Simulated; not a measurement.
HfRh$_{3}$: geometry relaxation (part 1 of 2)

HfRh$_{3}$ (P4/mmm, 4 atoms in the cell), computed with DFT PBEsol, scalar-relativistic, plane waves, PAW, no spin polarisation.

The structure derives from an entry of the Crystallography Open Database. It belongs to a series of runs on one base structure; here: biaxial strain in the a-b plane, c and atoms relaxed: -3.0 %. Figures and captions count atoms from 1; the log counts them from 0 in places.

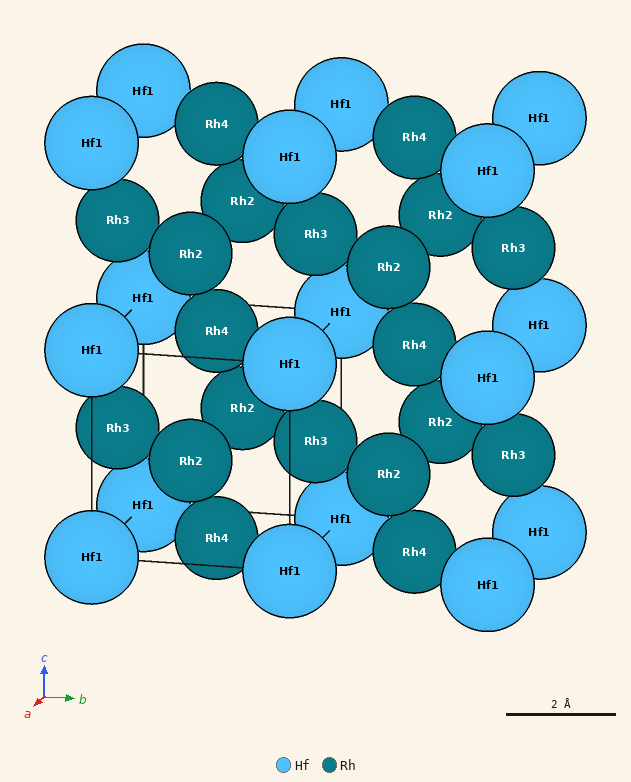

*The starting structure (spheres-only view of the cell of the calculation, repeated 1 × 2 × 2, seen slightly off an axis; atoms are numbered from 1 in the order of the input). An atom can appear more than once, as a periodic image.*

### Key numbers

```csv
quantity,value
outcome,converged
space group (tolerance 0.01 Å),P4/mmm (123)
electrons treated,77
free energy,−34617.0695 eV
Fermi energy,23.547 eV
gap on the k-point mesh,none (metallic)
pressure,8.21 GPa
final volume,57.37 Å³
largest force (length of the vector) at the end,under 0.001 eV/Å
final cell,"a = 3.778 Å, b = 3.778 Å, c = 4.020 Å, α = 90.00°, β = 90.00°, γ = 90.00°"
hardware,"1 thread of Arm Neoverse V1, 24 GiB of memory available, shared host"
wall time,4 min
peak memory,0.77 GiB
```

Spin–orbit coupling is left out, which matters for Hf.

### Input file
```yaml
crystal:
  lattice:
    - [3.7778106649, 0.0, 0.0]
    - [0.0, 3.7778106649, 0.0]
    - [0.0, 0.0, 3.9647538731]
  atoms:
    - { symbol: Hf, position: [0.0, 0.0, 0.0] }
    - { symbol: Rh, position: [0.0, 0.5, 0.5] }
    - { symbol: Rh, position: [0.5, 0.0, 0.5] }
    - { symbol: Rh, position: [0.5, 0.5, 0.0] }
basis:
  ecutwfc: 420
kpoints:
  mp_grid: { grid: [14, 14, 14] }
hamiltonian:
  xc: pbesol
scf:
  occupations: { method: gaussian, width: 0.1 }
output:
  forces: true
  stress: true
  eigenvalues: true
relax:
  adjacent_minimum: "off"
  f_tol: 0.008
  max_steps: 40
  cell: { stress_tol: 0.015, fix: [a, b, gamma] }
```

Launch command:
```bash
dft run input.yaml --threads 1 --pin off --max-ram 2560MiB --backend cpu --events-out ev --progress --plain --runs-dir out
```

### Log
```
Engine: dft, aarch64-unknown-linux-gnu
Pseudopotentials: kind: paw
Pseudopotential: Hf, paw, valence charge 26, recommended cutoff 420 eV (normal), Hf.paw
Pseudopotential: Rh, paw, valence charge 17, recommended cutoff 420 eV (normal), Rh.paw
Functional definition: PBEsol
  exchange = pbesol_x
  correlation = pbesol_c
Crystal: 4 atoms, lattice volume = 56.584 Å³
Basis set: ecut = 420 eV, 1101 PW (Γ), exchange–correlation on 54×54×54 points (8 copies of the dense FFT grid, shifted against one another)
Bands: 47, of which v1, the nominal top of the filled ones, is band 39 counted from 1 (38 counted from 0)
Symmetry: 16 space group operations
Space group: P4/mmm (ITA 123), of the structure as read, at distance tolerance 3.8e-5 Å
k-points: 288 of 2744
Non-local potential: Hf, projectors of the file, l = 0: 3, l = 1: 2, l = 2: 2, l = 3: 3
Non-local potential: Rh, projectors of the file, l = 0: 3, l = 1: 2, l = 2: 2, l = 3: 1
PAW form: soft (Blöchl's): semilocal exchange-correlation on the pseudo side does not see the compensation charge
PAW frozen core: Hf, regenerated for the run's functional, and the local potential with it (the file was generated under x = pbe(κ = 0.804, μ = 0.2195149727645171), c = pbe(β = 0.06672455060314922))
PAW frozen core: Rh, regenerated for the run's functional, and the local potential with it (the file was generated under x = pbe(κ = 0.804, μ = 0.2195149727645171), c = pbe(β = 0.06672455060314922))
PAW one-centre angular grid: Hf, 590 points (default); XC on 64 Gauss nodes
PAW one-centre angular grid: Rh, 590 points (default); XC on 64 Gauss nodes
Initial density: superposition of atomic densities (neutral atoms: chi_scale 0, normalization atom), corrected by the library's trained network
Initial wavefunctions: pseudopotential atomic-orbital guess
Functional: x = pbesol(κ = 0.804, μ = 0.12345679012345678), c = pbesol(β = 0.046)
SCF iter   1: F=—  HF=-34617.088950 eV  |F-HF|=—  |Δ(HF+E_count)|=         —  Δρ=1.73e-2  dr2=2.08e-1  ethr=1.77e-3  ⟨swp⟩=5.4  Hψ=43315  notcnv=0  defer=40
preconditioner: auto → Kerker (q_TF=auto, 2.872 Å⁻¹)  [metal: Δε(μ)=0.006 eV  Ē_g=12.446 eV  σ=0.100 eV  W_gap=0.03  n_scr=26 (ndim 8)  ℏωp=35.3 eV  f_vac=0.000  D(μ)=3.24/eV (n_scr^D=28)]
SCF iter   2: F=—  HF=-34617.064661 eV  |F-HF|=—  |Δ(HF+E_count)|=   2.43e-2  Δρ=8.10e-3  dr2=5.21e-2  ethr=2.70e-4  ⟨swp⟩=1.1  Hψ=15891  notcnv=0  defer=71
SCF iter   3: F=—  HF=-34617.056692 eV  |F-HF|=—  |Δ(HF+E_count)|=   7.97e-3  Δρ=1.45e-3  dr2=1.47e-3  ethr=6.76e-5  ⟨swp⟩=2.1  Hψ=15479  notcnv=0  defer=71
SCF iter   4: F=—  HF=-34617.056600 eV  |F-HF|=—  |Δ(HF+E_count)|=   9.17e-5  Δρ=5.71e-4  dr2=3.72e-4  ethr=1.91e-6  ⟨swp⟩=2.2  Hψ=20562  notcnv=0  defer=71
SCF iter   5: F=—  HF=-34617.056331 eV  |F-HF|=—  |Δ(HF+E_count)|=   2.69e-4  Δρ=2.89e-4  dr2=5.58e-5  ethr=4.83e-7  ⟨swp⟩=2.1  Hψ=21668  notcnv=0  defer=71
SCF iter   6: F=—  HF=-34617.056334 eV  |F-HF|=—  |Δ(HF+E_count)|=   3.16e-6  Δρ=8.02e-5  dr2=2.35e-6  ethr=7.24e-8  ⟨swp⟩=2.0  Hψ=23439  notcnv=0  defer=71
SCF iter   7: F=-34617.056334 eV  HF=-34617.056334 eV  |F-HF|=1.02e-8  |Δ(HF+E_count)|=   4.76e-7  Δρ=9.99e-6  dr2=4.02e-8  ethr=1.30e-10  ⟨swp⟩=7.2  Hψ=57446  notcnv=0
SCF 1 converged in 7 iterations: F = -34617.056334 eV  dr2 = 4.02e-8
  greatest PAW one-centre occupation: 1.000 electrons in one spin orbital (limit 2), on the Rh atom at site 1 (counted from 0), in its partial waves of l = 0
relax step   1: F+E_penalty+E_count = -34617.05633386 eV  Δ(F+E_penalty+E_count) = +0.000e0 eV  max|allowed force component| = 2.722e-29 eV/Å  Δτ_max = 0.0000 Å  P = +12.042 GPa  Ω = 56.584 Å³  fix = [a, b, gamma]  reactions: a +15.355, b +15.355 GPa  (7 SCF iters, dr2 threshold 1.00e-7 eV, accepted)
Crystal: 4 atoms, lattice volume = 57.958 Å³
Basis set: ecut = 420 eV, 1141 PW (Γ), exchange–correlation on 54×54×54 points (8 copies of the dense FFT grid, shifted against one another)
Initial density: handed on by an earlier stage of this run
Initial wavefunctions: those handed on with the density
iter 1 solved again at ethr=1.10e-4 eV; its pass at ethr=3.10e-3 eV (dr2=8.47e-2 eV) is discarded
SCF iter   1: F=—  HF=-34617.075317 eV  |F-HF|=—  |Δ(HF+E_count)|=         —  Δρ=9.32e-3  dr2=8.50e-2  ethr=1.10e-4  ⟨swp⟩=1.1  Hψ=63388  notcnv=0
preconditioner: auto → Kerker (q_TF=auto, 2.861 Å⁻¹)  [metal: Δε(μ)=0.005 eV  Ē_g=12.285 eV  σ=0.100 eV  W_gap=0.03  n_scr=26 (ndim 8)  ℏωp=34.8 eV  f_vac=0.000  D(μ)=4.08/eV (n_scr^D=40)]
SCF iter   2: F=—  HF=-34617.066379 eV  |F-HF|=—  |Δ(HF+E_count)|=   8.94e-3  Δρ=4.74e-3  dr2=2.63e-2  ethr=1.10e-4  ⟨swp⟩=1.0  Hψ=13536  notcnv=0
SCF iter   3: F=—  HF=-34617.062317 eV  |F-HF|=—  |Δ(HF+E_count)|=   4.06e-3  Δρ=1.09e-3  dr2=1.60e-3  ethr=3.42e-5  ⟨swp⟩=1.1  Hψ=13569  notcnv=0
SCF iter   4: F=—  HF=-34617.061994 eV  |F-HF|=—  |Δ(HF+E_count)|=   3.23e-4  Δρ=6.59e-4  dr2=2.11e-4  ethr=2.07e-6  ⟨swp⟩=2.0  Hψ=22555  notcnv=0
SCF iter   5: F=—  HF=-34617.061749 eV  |F-HF|=—  |Δ(HF+E_count)|=   2.45e-4  Δρ=2.53e-4  dr2=2.58e-5  ethr=2.74e-7  ⟨swp⟩=2.1  Hψ=18994  notcnv=0
SCF iter   6: F=—  HF=-34617.061764 eV  |F-HF|=—  |Δ(HF+E_count)|=   1.53e-5  Δρ=3.80e-5  dr2=8.36e-7  ethr=3.34e-8  ⟨swp⟩=2.0  Hψ=23532  notcnv=0
SCF iter   7: F=-34617.061763 eV  HF=-34617.061763 eV  |F-HF|=2.83e-8  |Δ(HF+E_count)|=   1.68e-6  Δρ=9.02e-6  dr2=3.46e-8  ethr=5.19e-10  ⟨swp⟩=5.9  Hψ=55771  notcnv=0
SCF 2 converged in 7 iterations: F = -34617.061763 eV  dr2 = 3.46e-8
relax step   2: F+E_penalty+E_count = -34617.06176251 eV  Δ(F+E_penalty+E_count) = -5.429e-3 eV  max|allowed force component| = 2.524e-29 eV/Å  Δτ_max = 0.0000 Å  P = +5.579 GPa  Ω = 57.958 Å³  energy of the carried Pulay correction = -8.701e-4 eV  fix = [a, b, gamma]  reactions: a +10.217, b +10.217 GPa  (7 SCF iters, dr2 threshold 4.00e-7 eV, accepted)
Crystal: 4 atoms, lattice volume = 57.401 Å³
Basis set: ecut = 420 eV, 1109 PW (Γ), exchange–correlation on 54×54×54 points (8 copies of the dense FFT grid, shifted against one another)
iter 1 solved again at ethr=1.99e-5 eV; its pass at ethr=3.10e-3 eV (dr2=1.53e-2 eV) is discarded
SCF iter   1: F=—  HF=-34617.071133 eV  |F-HF|=—  |Δ(HF+E_count)|=         —  Δρ=3.80e-3  dr2=1.39e-2  ethr=1.99e-5  ⟨swp⟩=1.9  Hψ=57739  notcnv=0
preconditioner: auto → Kerker (q_TF=auto, 2.865 Å⁻¹)  [metal: Δε(μ)=0.001 eV  Ē_g=12.368 eV  σ=0.100 eV  W_gap=0.01  n_scr=26 (ndim 8)  ℏωp=35.0 eV  f_vac=0.000  D(μ)=3.80/eV (n_scr^D=32)]
SCF iter   2: F=—  HF=-34617.069659 eV  |F-HF|=—  |Δ(HF+E_count)|=   1.47e-3  Δρ=1.93e-3  dr2=4.29e-3  ethr=1.81e-5  ⟨swp⟩=1.0  Hψ=13536  notcnv=0
SCF iter   3: F=—  HF=-34617.068990 eV  |F-HF|=—  |Δ(HF+E_count)|=   6.68e-4  Δρ=4.34e-4  dr2=2.51e-4  ethr=5.58e-6  ⟨swp⟩=1.1  Hψ=13555  notcnv=0
SCF iter   4: F=—  HF=-34617.068957 eV  |F-HF|=—  |Δ(HF+E_count)|=   3.39e-5  Δρ=2.62e-4  dr2=3.17e-5  ethr=3.26e-7  ⟨swp⟩=2.0  Hψ=22570  notcnv=0
SCF iter   5: F=—  HF=-34617.068917 eV  |F-HF|=—  |Δ(HF+E_count)|=   3.92e-5  Δρ=9.77e-5  dr2=3.34e-6  ethr=4.11e-8  ⟨swp⟩=2.6  Hψ=23411  notcnv=0
SCF iter   6: F=—  HF=-34617.068918 eV  |F-HF|=—  |Δ(HF+E_count)|=   5.74e-7  Δρ=1.49e-5  dr2=1.42e-7  ethr=5.19e-10  ⟨swp⟩=3.2  Hψ=58205  notcnv=0
SCF iter   7: F=-34617.068918 eV  HF=-34617.068918 eV  |F-HF|=9.91e-9  |Δ(HF+E_count)|=   3.09e-7  Δρ=4.04e-6  dr2=7.00e-9  ethr=1.84e-10  ⟨swp⟩=4.4  Hψ=43492  notcnv=0
SCF 3 converged in 7 iterations: F = -34617.068918 eV  dr2 = 7.00e-9
  greatest PAW one-centre occupation: 1.000 electrons in one spin orbital (limit 2), on the Rh atom at site 2 (counted from 0), in its partial waves of l = 0
relax step   3: F+E_penalty+E_count = -34617.06891756 eV  Δ(F+E_penalty+E_count) = -7.155e-3 eV  max|allowed force component| = 2.603e-29 eV/Å  Δτ_max = 0.0000 Å  P = +8.080 GPa  Ω = 57.401 Å³  energy of the carried Pulay correction = -5.195e-4 eV  fix = [a, b, gamma]  reactions: a +12.210, b +12.210 GPa  (7 SCF iters, dr2 threshold 4.00e-7 eV, accepted)
Crystal: 4 atoms, lattice volume = 57.372 Å³
iter 1 solved again at ethr=4.74e-8 eV; its pass at ethr=3.10e-3 eV (dr2=3.65e-5 eV) is discarded
SCF iter   1: F=—  HF=-34617.068945 eV  |F-HF|=—  |Δ(HF+E_count)|=         —  Δρ=1.88e-4  dr2=3.48e-5  ethr=4.74e-8  ⟨swp⟩=2.0  Hψ=51644  notcnv=0
preconditioner: auto → Kerker (q_TF=auto, 2.865 Å⁻¹)  [metal: Δε(μ)=0.002 eV  Ē_g=12.361 eV  σ=0.100 eV  W_gap=0.01  n_scr=26 (ndim 8)  ℏωp=35.0 eV  f_vac=0.000  D(μ)=3.88/eV (n_scr^D=32)]
SCF iter   2: F=—  HF=-34617.068952 eV  |F-HF|=—  |Δ(HF+E_count)|=   7.88e-6  Δρ=9.53e-5  dr2=1.07e-5  ethr=4.52e-8  ⟨swp⟩=1.0  Hψ=13536  notcnv=0
SCF iter   3: F=—  HF=-34617.068951 eV  |F-HF|=—  |Δ(HF+E_count)|=   1.74e-6  Δρ=2.26e-5  dr2=7.25e-7  ethr=1.39e-8  ⟨swp⟩=1.0  Hψ=13545  notcnv=0
SCF iter   4: F=—  HF=-34617.068951 eV  |F-HF|=—  |Δ(HF+E_count)|=   1.18e-7  Δρ=1.38e-5  dr2=8.61e-8  ethr=9.41e-10  ⟨swp⟩=2.0  Hψ=21612  notcnv=0
iter 5 did not close the SCF: its close was put off for the readings that it lacked (scf_convergence_deferred on its scf_iter line)
SCF iter   5: F=-34617.068950 eV  HF=-34617.068950 eV  |F-HF|=2.18e-9  |Δ(HF+E_count)|=   1.18e-7  Δρ=5.53e-6  dr2=1.01e-8  ethr=1.12e-10  ⟨swp⟩=2.1  Hψ=19829  notcnv=0
SCF iter   6: F=-34617.068950 eV  HF=-34617.068950 eV  |F-HF|=4.53e-9  |Δ(HF+E_count)|=   1.99e-9  Δρ=1.36e-6  dr2=9.94e-10  ethr=1.32e-11  ⟨swp⟩=2.0  Hψ=45130  notcnv=0
SCF 4 converged in 6 iterations: F = -34617.068950 eV  dr2 = 9.94e-10
relax step   4: F+E_penalty+E_count = -34617.06895048 eV  Δ(F+E_penalty+E_count) = -3.293e-5 eV  max|allowed force component| = 3.944e-29 eV/Å  Δτ_max = 0.0000 Å  P = +8.211 GPa  Ω = 57.372 Å³  energy of the carried Pulay correction = -5.017e-4 eV  fix = [a, b, gamma]  reactions: a +12.314, b +12.314 GPa  (6 SCF iters, dr2 threshold 7.91e-8 eV, accepted)
Initial wavefunctions: pseudopotential atomic-orbital guess (no wavefunctions were taken with the density)
iter 1 solved again at ethr=3.77e-8 eV; its pass at ethr=3.10e-3 eV (dr2=2.90e-5 eV) is discarded
SCF iter   1: F=—  HF=-34617.069410 eV  |F-HF|=—  |Δ(HF+E_count)|=         —  Δρ=3.28e-4  dr2=1.35e-6  ethr=3.77e-8  ⟨swp⟩=3.2  Hψ=77788  notcnv=0
preconditioner: auto → Kerker (q_TF=auto, 2.865 Å⁻¹)  [metal: Δε(μ)=0.006 eV  Ē_g=12.360 eV  σ=0.100 eV  W_gap=0.03  n_scr=26 (ndim 8)  ℏωp=35.0 eV  f_vac=0.000  D(μ)=3.88/eV (n_scr^D=32)]
SCF iter   2: F=—  HF=-34617.069444 eV  |F-HF|=—  |Δ(HF+E_count)|=   3.45e-5  Δρ=1.67e-4  dr2=3.68e-7  ethr=1.75e-9  ⟨swp⟩=2.0  Hψ=16265  notcnv=0
SCF iter   3: F=—  HF=-34617.069452 eV  |F-HF|=—  |Δ(HF+E_count)|=   7.22e-6  Δρ=2.65e-5  dr2=1.24e-8  ethr=4.79e-10  ⟨swp⟩=2.0  Hψ=15618  notcnv=0
SCF iter   4: F=—  HF=-34617.069452 eV  |F-HF|=—  |Δ(HF+E_count)|=   1.54e-7  Δρ=1.36e-6  dr2=5.72e-10  ethr=1.61e-11  ⟨swp⟩=3.0  Hψ=24580  notcnv=0
SCF iter   5: F=—  HF=-34617.069452 eV  |F-HF|=—  |Δ(HF+E_count)|=  4.37e-11  Δρ=2.37e-7  dr2=2.52e-11  ethr=1.00e-12  ⟨swp⟩=2.1  Hψ=23228  notcnv=0
SCF iter   6: F=—  HF=-34617.069452 eV  |F-HF|=—  |Δ(HF+E_count)|=  7.28e-12  Δρ=8.18e-8  dr2=1.61e-12  ethr=1.00e-12  ⟨swp⟩=5.0  Hψ=57055  notcnv=0
SCF iter   7: F=-34617.069452 eV  HF=-34617.069452 eV  |F-HF|=0.00e0  |Δ(HF+E_count)|=  7.28e-12  Δρ=1.93e-8  dr2=1.42e-13  ethr=1.00e-12  ⟨swp⟩=4.9  Hψ=49319  notcnv=0
SCF 5 converged in 7 iterations: F = -34617.069452 eV  dr2 = 1.42e-13
relax step   5: F+E_penalty+E_count = -34617.06945174 eV  Δ(F+E_penalty+E_count) = -5.013e-4 eV  max|allowed force component| = 2.761e-29 eV/Å  Δτ_max = 0.0000 Å  P = +8.211 GPa  Ω = 57.372 Å³  fix = [a, b, gamma]  reactions: a +12.312, b +12.312 GPa  stress off target by 1.05e-2 GPa on what of the cell is left free  SCF on the basis re-selected at this cell (its energy is not comparable with the rows above)  (7 SCF iters)
```
